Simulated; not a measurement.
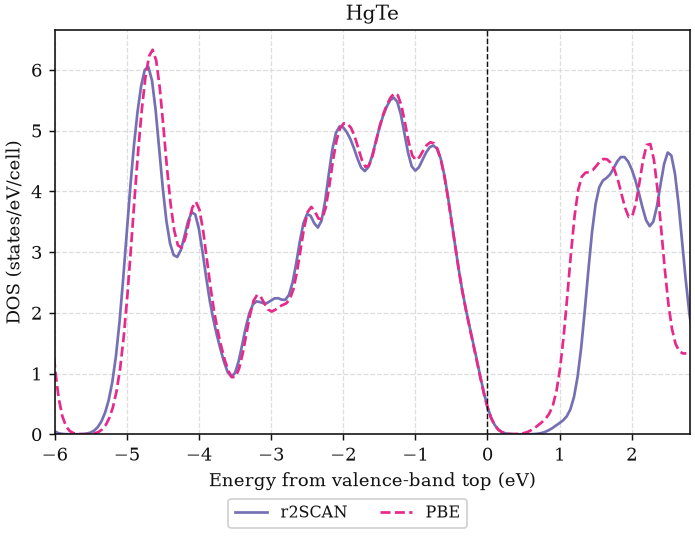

Total densities of states of HgTe, space group C2, 6 atoms in the cell, uniaxial (y) strain +4.9%, by two methods on the same cell. The curves are built from the levels of the k mesh with Gaussians 0.3 eV wide, which also blur the band edges. Each is counted from its own valence-band top.

> How do the methods compare?

r2SCAN gives a gap of 0.95 eV and PBE gives a gap of 0.71 eV.

Settings. r2SCAN: DFT, r2SCAN, plane waves, PAW, no spin polarisation, 6×6×4 k mesh, 500 eV cutoff. PBE: DFT, PBE, plane waves, PAW, no spin polarisation, 6×6×4 k mesh, 420 eV cutoff, Fermi-Dirac smearing of 0.02 eV.

Spin-orbit coupling is left out, which matters for Hg and Te.

Timing: of two timed runs behind this (inputs of 6 atoms), the shorter needed 9.6 s of wall time and the longer 20 s, on 4 threads of Intel Xeon Platinum 8375C (Ice Lake). The hosts were shared, so the times are rough. The program was a development build.
